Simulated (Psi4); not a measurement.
# NF3 (nitrogen trifluoride): B3LYP/6-31G(d) (spherical functions)

Aim: the vertical ionisation energy of NF3 (nitrogen trifluoride) at B3LYP/6-31G* (spherical functions), from 2 runs. 

The results are computed with Psi4 1.11.

**Measured values to compare with.**

From NIST CCCBDB, for the gas: dipole moment 0.23 D.

How close the calculation comes is told below.

## 1. The system as given

NF3 has 4 atoms, charge 0, and is taken as a singlet. As SMILES, `FN(F)F`. Geometry: relaxed at PBE0-D4/def2-TZVP.

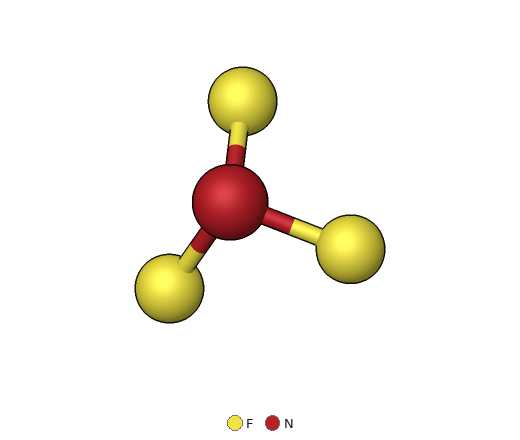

Viewed from a chosen angle; fluorine yellow, nitrogen red.

## 2. A single-point energy at B3LYP/6-31G(d) (spherical functions)

Contents of f3n.xyz:

```xyz
4
F3N
F      0.614010     0.000340     1.066930
N      0.353420    -0.074150    -0.266250
F     -0.636280    -1.006490    -0.312240
F     -0.331150     1.080310    -0.488440
```

Contents of run.py:

```python
import psi4

psi4.set_memory(2200000000)
psi4.set_num_threads(1)
psi4.core.set_output_file('psi4.out', False)

with open('f3n.xyz') as f:
    atoms = ''.join(f.readlines()[2:])
m = psi4.geometry('0 1\n' + atoms + 'symmetry c1')

options = {'basis': '6-31G*', 'puream': True, 'e_convergence': 1e-09, 'd_convergence': 1e-08, 'scf_type': 'pk', 'dft_radial_points': 99, 'dft_spherical_points': 590}
psi4.set_options(options)

e, wfn = psi4.energy("b3lyp", return_wfn=True)
psi4.oeprop(wfn, "MAYER_INDICES", "WIBERG_LOWDIN_INDICES", "LOWDIN_CHARGES", title="B3LYP")
print(f'b3lyp energy: {e:.10f} Eh')
```

On the command line:

```sh
python run.py
```

psi4.out:

```text
[...]
  Running in c1 symmetry.
[...]
  Nuclear repulsion =  134.276059580442933
[...]
  Multiplicity = 1
[...]
  Nalpha       = 17
  Nbeta        = 17
[...]
    Number of basis functions: 56
[...]
   @RKS iter   1:  -353.99210788996123   -2.24719e-01   8.54540e-03 DIIS/ADIIS
[...]
   @RKS iter  10:  -354.06538698429563   -5.22959e-12   5.41310e-09 DIIS
[...]
    Orbital Energies [Eh]
    ---------------------
    Doubly Occupied:
       1A    -24.759591     2A    -24.759506     3A    -24.759500
       4A    -14.617581     5A     -1.374946     6A     -1.239682
       7A     -1.239673     8A     -0.815130     9A     -0.626589
      10A     -0.626586    11A     -0.578151    12A     -0.482662
      13A     -0.482659    14A     -0.436587    15A     -0.436585
      16A     -0.421497    17A     -0.342278
[...]
  @RKS Final Energy:  -354.06538698429563
   => Energetics <=
    Nuclear Repulsion Energy =            134.2760595804429329
    One-Electron Energy =                -758.5477384263307385
    Two-Electron Energy =                 301.0715987115406165
    DFT Exchange-Correlation Energy =     -30.8653068499484569
    Empirical Dispersion Energy =           0.0000000000000000
    VV10 Nonlocal Energy =                  0.0000000000000000
    Total Energy =                       -354.0653869842956283
[...]
 Multipole Moments:
 ------------------------------------------------------------------------------------
     Multipole            Electronic (a.u.)      Nuclear  (a.u.)        Total (a.u.)
 ------------------------------------------------------------------------------------
 L = 1.  Multiply by 2.5417464519 to convert [e a0] to [Debye]
 Dipole X            :         -0.2520047            0.2619290            0.0099243
 Dipole Y            :          0.0529233           -0.0549564           -0.0020331
 Dipole Z            :          0.1898600           -0.1973249           -0.0074650
 Magnitude           :                                                    0.0125837
[...]
```

The script printed:

```text
b3lyp energy: -354.0653869843 Eh
```

It took 6 s on 1 thread of Intel Xeon Platinum 8488C (Sapphire Rapids), shared host; peak memory 0.56 GiB.

## 3. The doublet cation at the same level

Contents of f3n.inp:

```
memory 2.2 GB

molecule system {
  1 2
  F      0.614010     0.000340     1.066930
  N      0.353420    -0.074150    -0.266250
  F     -0.636280    -1.006490    -0.312240
  F     -0.331150     1.080310    -0.488440
  symmetry c1
  no_reorient
  no_com
}

set {
  reference            uks
  puream               true
  e_convergence        1e-09
  d_convergence        1e-08
  scf_type             pk
  dft_radial_points    99
  dft_spherical_points 590
  maxiter              100
}

e, wfn = energy('b3lyp/6-31G*', return_wfn=True)
oeprop(wfn, 'MAYER_INDICES', 'DIPOLE', 'MULLIKEN_CHARGES', title='B3LYP')
```

On the command line:

```sh
psi4 -i f3n.inp -o f3n.out -n 1
```

f3n.out:

```text
[...]
  Running in c1 symmetry.
[...]
  Nuclear repulsion =  134.276059580442933
[...]
  Multiplicity = 2
[...]
  Nalpha       = 17
  Nbeta        = 16
[...]
    Number of basis functions: 56
[...]
   @UKS iter   1:  -353.44079905265204    3.26590e-01   1.08991e-02 DIIS/ADIIS
[...]
   @UKS iter  12:  -353.58832063443384   -1.93268e-12   8.16549e-09 DIIS
[...]
   @S^2 Observed:                7.569300020E-01
[...]
    Orbital Energies [Eh]
    ---------------------
    Alpha Occupied:
       1A    -25.144885     2A    -25.144799     3A    -25.144795
       4A    -15.055826     5A     -1.745462     6A     -1.605757
       7A     -1.605749     8A     -1.189855     9A     -0.992292
      10A     -0.992290    11A     -0.965487    12A     -0.839064
      13A     -0.839062    14A     -0.790071    15A     -0.790069
      16A     -0.772279    17A     -0.756098
    Alpha Virtual:
      18A     -0.349834    19A     -0.349823    20A     -0.318920
      21A      0.254158    22A      0.254160    23A      0.277822
      24A      0.425917    25A      0.685924    26A      0.685927
[...]
  @UKS Final Energy:  -353.58832063443384
   => Energetics <=
    Nuclear Repulsion Energy =            134.2760595804429329
    One-Electron Energy =                -746.1775755187399000
    Two-Electron Energy =                 288.7437398933218446
    DFT Exchange-Correlation Energy =     -30.4305445894587443
    Empirical Dispersion Energy =           0.0000000000000000
    VV10 Nonlocal Energy =                  0.0000000000000000
    Total Energy =                       -353.5883206344338419
[...]
 Multipole Moments:
 ------------------------------------------------------------------------------------
     Multipole            Electronic (a.u.)      Nuclear  (a.u.)        Total (a.u.)
 ------------------------------------------------------------------------------------
 L = 1.  Multiply by 2.5417464519 to convert [e a0] to [Debye]
 Dipole X            :          1.5786734           -1.3357340            0.2429394
 Dipole Y            :         -0.3313601            0.2804165           -0.0509436
 Dipole Z            :         -1.1892897            1.0062792           -0.1830105
 Magnitude           :                                                    0.3083953
[...]
  Mulliken Charges: (a.u.)
   Center  Symbol    Alpha    Beta     Spin     Total
       1     F     4.59421  4.41425  0.17996 -0.00846
       2     N     3.21738  2.75725  0.46013  1.02538
       3     F     4.59421  4.41425  0.17997 -0.00846
       4     F     4.59420  4.41425  0.17995 -0.00846
   Total alpha = 17.00000, Total beta = 16.00000, Total charge =  1.00000
  Mayer Bond Indices:
  Total Bond Index:
  Irrep: 1 Size: 4 x 4
[...]
```

Wall time 9.9 s (1 thread of Intel Xeon Platinum 8488C (Sapphire Rapids), shared host); peak memory 0.56 GiB.

## 4. What came out

Level: B3LYP/6-31G* (spherical functions).

| quantity | value |
| --- | --- |
| singlet NF3: total energy | -354.06539 Eh |
| singlet NF3: dipole moment | 0.03 D |
| singlet NF3: HOMO energy | -9.31 eV |
| singlet NF3: LUMO energy | 1.13 eV |
| singlet NF3: HOMO–LUMO gap | 10.44 eV |
| doublet cation: total energy | -353.58832 Eh |
| doublet cation: HOMO energy (highest over α and β) | -20.57 eV |
| doublet cation: LUMO energy (lowest over α and β) | -16.60 eV |
| doublet cation: ⟨S²⟩ | 0.757 |
| vertical ionisation energy (to the doublet cation) | 12.982 eV |

In words: Removing an electron at fixed nuclei costs 12.98 eV (299 kcal/mol). −ε(HOMO) before ionisation, 9.31 eV, is 3.67 eV below this ionisation energy. At B3LYP/6-31G*: The measured dipole moment is 0.23 D (NIST CCCBDB); the computed value is 0.20 D (86 %) too low.
